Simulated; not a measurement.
# O_F in VO2F (Cc), charge −1, part 2 of 2

Wanted: the geometry of O_F at charge −1 in VO2F (Cc), and the states that it brings. We take a cell of 64 host atoms with 1 F taken out and 1 O put in.

Plane-wave PAW DFT, PBEsol; relaxation and single points of a defect supercell at fixed charge in a uniform background.

So far: The starting structure; Relaxation, PBEsol.

## (2) Relaxation, PBEsol (continued)

Level of this step: plane-wave PAW DFT, PBEsol; relaxation of all atoms of a defect supercell at fixed charge in a uniform background.

The steps of the relaxation:

```tsv
step	energy less that of the first step (eV)	largest force component (eV/Å)
1	0.0000	3.7578
2	-1.5627	2.1523
3	-2.1020	0.5987
4	-2.3139	0.2594
5	-2.3475	0.0863
6	-2.3524	0.0349
7	-2.3556	0.0405
8	-2.3584	0.0357
9	-2.3586	0.0512
10	-2.3592	0.0231
11	-2.3593	0.0133
```

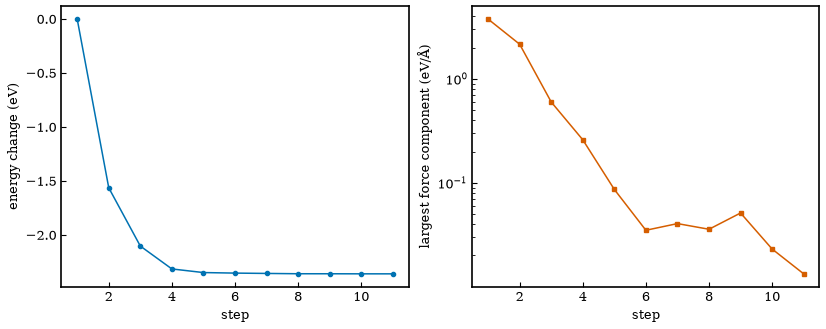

Energy and largest force along the relaxation.

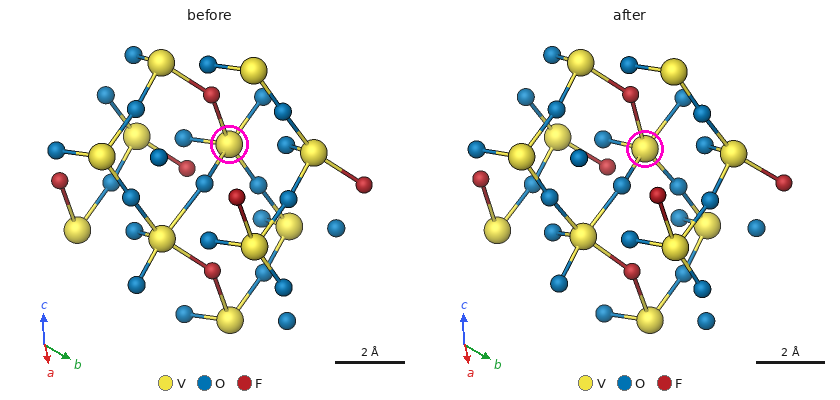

Before and after: the atoms that start within 5 Å of the centre. V42, which moves most, is ringed if it is among them. Bonds to atoms that aren't drawn are left out.

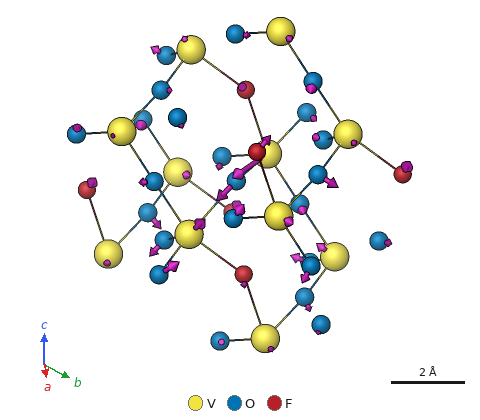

Displacements in the relaxation from the typed sites near the centre, exaggerated, the mean shift taken out; the longest in the cell stands for 0.21 Å. Bonds to atoms that aren't drawn are left out.

The atoms that moved most (Å, from the sites as typed, ahead of the random displacement, the mean shift of all atoms taken out):

```tsv
atom	dx	dy	dz	length
V42	0.082	-0.177	-0.082	0.211
O21	-0.047	0.103	0.042	0.120
F24	-0.094	0.022	0.035	0.103
O48	-0.029	-0.024	-0.095	0.102
F56	-0.093	-0.033	0.015	0.100
O20	0.058	0.014	0.080	0.100
V33	-0.042	0.069	0.038	0.089
F63	-0.056	0.054	0.027	0.082
```

The largest force component ends at 0.0133 eV/Å, within the tolerance of 0.02 eV/Å. The energy fell by 2.36 eV, counted from the randomly displaced start.

Neighbours of O48 at the end:

```tsv
atom	distance (Å)
V42	1.720
V33	1.900
O46	2.559
F39	2.579
O45	2.624
O30	2.649
O35	2.671
O13	2.673
F47	2.690
O59	2.721
```

## (3) Single point on the relaxed structure

The relaxed structure is kept and the sampling changed to a 2×2×2 shifted mesh. This run also reports how far each state near the gap is spread.

The sampling is now a 2×2×2 shifted mesh.

Contents of qm1.point/input.yaml:

```yaml
crystal:
  checkpoint: "../qm1.relax.run"
  host: checkpoint
total_charge: -1
basis:
  ecutwfc: 420
  xc_grid: 2
hamiltonian:
  xc: pbesol
kpoints:
  mp_grid: { grid: [2, 2, 2], shift: [0.5, 0.5, 0.5] }
scf:
  occupations: { method: fermi_dirac, width: 0.01 }
  max_iter: 100
output:
  forces: true
  eigenvalues: true
  charged_corrections:
    epsilon: [[5.36, 0.0, -1.05], [0.0, 4.78, 0.0], [-1.05, 0.0, 5.39]]
    static_epsilon: [[25.77, 0.0, -18.98], [0.0, 17.42, 0.0], [-18.98, 0.0, 27.15]]
    defect_position: [0.800796, 0.271766, 0.585877]
  eigenstates: { localisation: true }
  populations: true
  band_densities: [{ bands: [v1, v1] }, { bands: [c1, c1] }]
  write_density: true
  write_potential: true
  volumetric_format: npy
  elf: true
checkpoint:
  read: "../qm1.relax.run"
  write: "../qm1.point.run"
  compress: false
  write_wavefunctions: false
  write_every: 100000
```

Run with:

```sh
$ dft run input.yaml --threads 4 --pin off --max-ram 7536MiB --backend cpu --events-out ev --progress --plain --runs-dir out
```

Numbers of over 12 decimals in the logs are rounded to 6 here.

What it wrote:

```text
[...]
crystal.checkpoint: the structure is that of <dir>, a `relax` run, at its step 11: its result, under pbesol at a charge of -1 e; 64 atoms read, 0 with a starting moment; crystal.structure_sha256 for this input is
[...]
Crystal: 64 atoms, lattice volume = 803.695 Å³
Basis set: ecut = 420 eV, 15709 PW (Γ), exchange–correlation on 144×144×144 points (8 copies of the dense FFT grid, shifted against one another)
Bands: 320, of which v1, the nominal top of the filled ones, is band 256 counted from 1 (255 counted from 0)
Symmetry: 1 space group operations
[...]
k-points: 4 of 8 (time reversal used)
[...]
Stability of the state it starts from, as read at its close in the unpolarized treatment: not read negative (Ritz values of 1 − χ₀K, real part plus size of imaginary part, from 1.1 to 1.3, by its mixing steps under no symmetry)
[...]
iter 1 solved again at ethr=7.28e-7 eV; its pass at ethr=3.10e-3 eV (dr2=3.73e-3 eV) is discarded
[...]
SCF iter  10: F=-76703.908256 eV  HF=-76703.908256 eV  |F-HF|=1.34e-8  |Δ(HF+E_count)|=   9.91e-9  Δρ=2.17e-6  dr2=4.76e-8  ethr=1.95e-11  ⟨swp⟩=7.0  Hψ=6614  notcnv=0
SCF 1 converged in 10 iterations: F = -76703.908256 eV  dr2 = 4.76e-8
[...]
SCF converged after 10 iterations
Free energy (F): -76703.908256 eV
[...]
Internal energy: -76703.908256 eV  (E = F + TS)
E sigma→0 (E₀):  -76703.908256 eV
Fermi energy:    4.676063 eV
[...]
--- Forces (eV/Å), atoms counted from 1 ---
  atom   1  V     -0.09733634    -0.00645335     0.00892924
  atom   2  V     -0.10568260    -0.00108038     0.01479185
  [... 10 atoms left out ...]
  atom  13  O      0.05614342    -0.00107270     0.01155894
  [... 16 atoms left out ...]
  atom  30  O      0.06040060    -0.00101114    -0.02758710
  [... 2 atoms left out ...]
  atom  33  V     -0.12602202    -0.01237892     0.02241438
  [... 5 atoms left out ...]
  atom  39  F      0.02445532     0.00073036    -0.01324446
  [... 2 atoms left out ...]
  atom  42  V     -0.13748708    -0.00205056     0.02447033
  [... 2 atoms left out ...]
  atom  45  O      0.05108751    -0.00587846     0.00819812
  atom  46  O      0.04697041    -0.01016316    -0.02246443
  atom  47  F      0.02041083     0.00160061     0.00091345
  atom  48  O      0.04406858     0.00288534    -0.02032355
  [... 10 atoms left out ...]
  atom  59  O      0.06742701     0.00122473     0.00766528
  [... 5 atoms left out ...]
  max |Σ_I F_I| component: 1.81e-4 eV/Å
[...]
F Makov-Payne    = n/a  (the rows are of the electrons' constant alone; dft place-levels tells what screens the charge)
[...]
--- Band table (eV) ---
[...]
[... further k-points left out ...]
--- Löwdin populations: 64 sites ---
  site symbol       q [e]
     0      V     11.5978
     1      V     11.6001
  [... 10 atoms left out ...]
    12      O      6.3971
  [... 16 atoms left out ...]
    29      O      6.4982
  [... 2 atoms left out ...]
    32      V     11.6088
  [... 5 atoms left out ...]
    38      F      7.4653
  [... 2 atoms left out ...]
    41      V     11.6347
  [... 2 atoms left out ...]
    44      O      6.4513
    45      O      6.4527
    46      F      7.4665
    47      O      6.5414
  [... 10 atoms left out ...]
    58      O      6.4085
  [... 5 atoms left out ...]
  spilling = 0.003082 (of n_electrons = 512.000000)
--- Band densities, each state counted as filled ---
  window                                       electrons  max residual (eV)  cut levels
  bands: [v1, v1]                               2.000000             3.5e-9           0
  bands: [c1, c1]                               2.000000             4.1e-5           0
```

Elapsed: 1.9 min, on 4 threads of Arm Neoverse V1, shared host; peak memory 4.6 GiB; 7.3 min of CPU time.

Under PBEsol at a 2×2×2 shifted mesh the largest force component on this structure is 0.14 eV/Å, so it isn't at rest in these settings.

From eigenstates.tsv, first k-point; energies on the run's zero. The participation number counts the atoms that a state is spread over, of 64; bands count from 0.

```tsv
spin	band	energy (eV)	occupation	participation	largest share on	share
both	250	3.437	2.00	30.3	O62	0.07
both	251	3.467	2.00	28.0	O37	0.08
both	252	3.492	2.00	22.1	O30	0.14
both	253	3.620	2.00	20.0	O20	0.11
both	254	3.670	2.00	9.4	O30	0.25
both	255	3.785	2.00	8.4	O48	0.25
both	256	5.459	0.00	13.9	V1	0.11
both	257	5.559	0.00	16.6	V49	0.10
both	258	5.574	0.00	12.4	V33	0.18
both	259	5.941	0.00	10.7	V17	0.18
both	260	6.166	0.00	20.8	V2	0.10
```

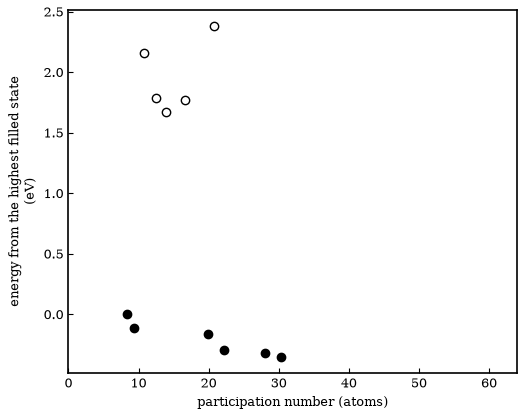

States next to the filling edge at the first k-point: energy against spread. Filled marks are occupied, open marks empty.

Under PBEsol at the first k-point of a 2×2×2 shifted mesh, the highest filled state is spread over 8 of 64 atoms, and the lowest empty one, 1.67 eV above it, is spread over 14 of 64 atoms.

Valence electrons by atom (Löwdin), nearest atoms first, with the excess over far atoms of the same element, which can also hold differences between inequivalent host sites (the log counts sites from 0):

```tsv
atom	distance from the centre (Å)	electrons	excess
O48	0.10	6.541	0.098
V42	1.69	11.635	0.033
V33	1.98	11.609	0.007
O46	2.60	6.453	0.009
F47	2.62	7.467	0.002
O59	2.63	6.408	-0.035
F39	2.64	7.465	0.000
O30	2.64	6.498	0.055
```

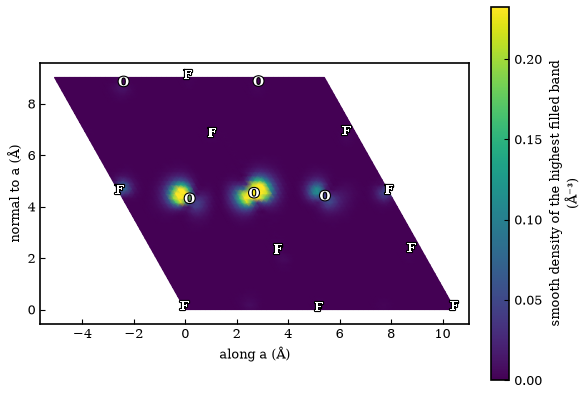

Smooth density of the highest filled band in the ac plane at fractional y = 0.272, through the centre, with atoms of O and F within 0.45 Å of it.

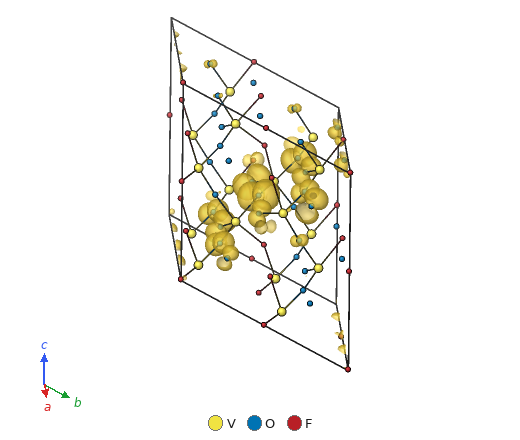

Surface of smooth density of the highest filled band = 0.018 Å⁻³, which holds about 70 % of the integral of its size. Bonds to atoms that aren't drawn are left out.

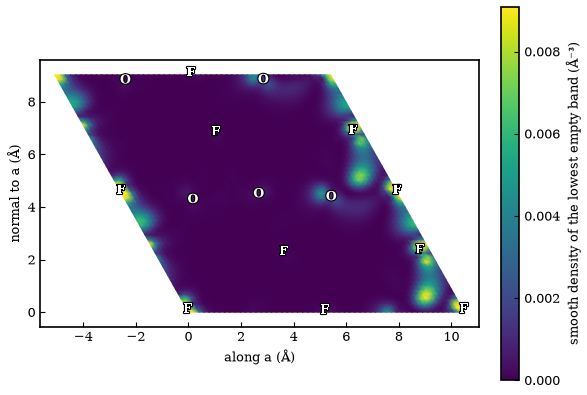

Smooth density of the lowest empty band in the ac plane at fractional y = 0.272, through the centre, with atoms of O and F within 0.45 Å of it.

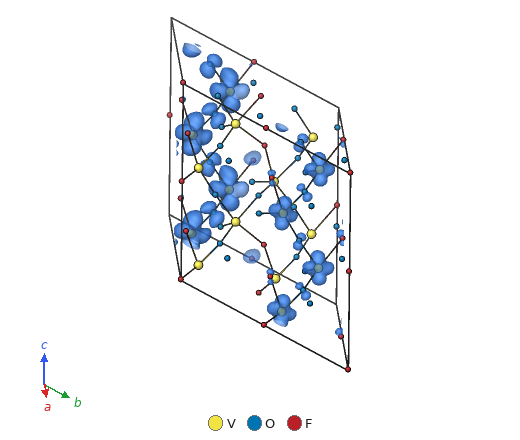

Surface of smooth density of the lowest empty band = 0.023 Å⁻³, which holds about 70 % of the integral of its size. Bonds to atoms that aren't drawn are left out.

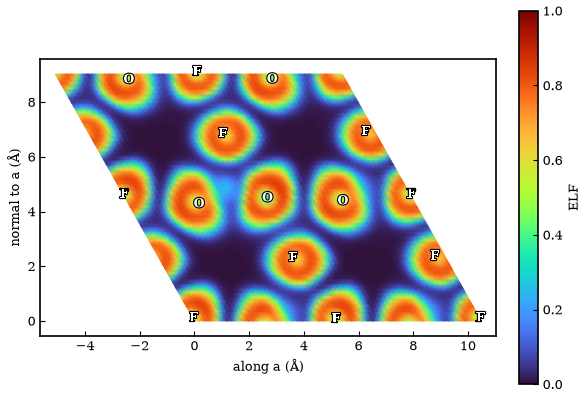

ELF in the ac plane at fractional y = 0.272, through the centre, with atoms of O and F within 0.45 Å of it. It is the smooth field of the valence electrons, not physical close to the nuclei.

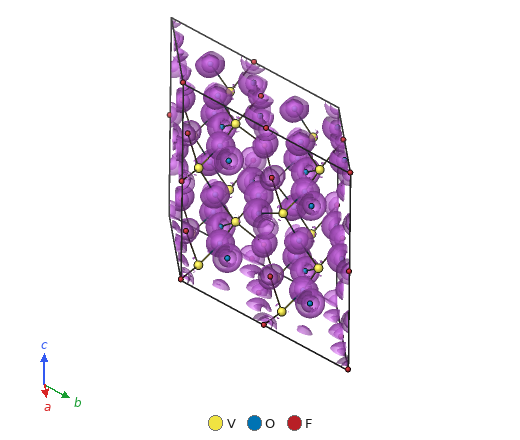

Surface of ELF = 0.79. Bonds to atoms that aren't drawn are left out.

From the caveats of place-levels on the PBEsol run of this state at a 2×2×2 shifted mesh, each cut to its opening words:

- charge −1: it parts from the run at its places by a charge that spreads by about 3.1 Å along one vector (1.5 Å or more is wide), by its potential at epsilon [[5.36, 0, [...]
- charge −1: its alignment with the host at atomic sites is doubtful: the mean over the far sites moves by -0.1678 eV from their farther parts to their nearer, more than [...]
- charge −1: its displacements don't fall off away from the defect: farther atoms stand 0.049 Å off the host's places

## (4) Outcome

```
charge                                                                 : −1
total moment                                                           : none, the run has no spin polarisation
energy gained in the first finished relaxation of this state as set up : 2.36 eV, from the randomly displaced start
largest displacement from the ideal sites                              : 0.21 Å
neighbours of O48                                                      : V 1.72, V 1.90, O 2.56, F 2.58, O 2.62, O 2.65, O 2.67, O 2.67, F 2.69 Å
move of O48 off its site                                               : 0.10 Å
highest filled state at the first k-point                              : spread over 8 of 64 atoms
lowest empty state at the first k-point                                : 1.67 eV above it, spread over 14 of 64 atoms
```

What this shows: At charge −1 the cell relaxes by 2.36 eV from its start (a figure that depends in part on that start) in its first finished relaxation; after the last one (PBEsol) atoms stand up to 0.21 Å from the ideal sites; at the first k-point the highest filled state is spread over 8 of 64 atoms and the lowest empty one lies 1.67 eV above it. place-levels (PBEsol) holds charge −1 at 0 μB, and puts (0/−1) at 0.09 eV above the valence top, with a gap of 1.58 eV. The energy fell by 2.359 eV from the randomly displaced start; against the sites as typed, V42 ends farthest off, by 0.21 Å, once the mean shift is taken out. Against a neutral run at the same places, place-levels reads the difference in charge as wide (3.10 Å where it is widest against the cell, wide from 1.47 Å); the carrier so read can be that of either run. Keep in mind: PBEsol makes the gap too small and tends to spread out bound carriers; force components of up to 0.14 eV/Å remain in a run at the final settings.

[Logs are printed without paths, hosts, clocks, repeated set-up lines and the standing remarks that a program may print on its own settings, such as how far it seeks lower states.]

[Hosts, paths, dates, database ids (printed as entryN), source tags and the programs' standing remarks are cut or masked in the printed files.]

[A defect's name tells the site on which it was built; relaxed atoms can leave that site.]

[For some hosts the program warned that the k-mesh of the response run may be too coarse for force constants and the static dielectric constant; such warnings are not shown here.]
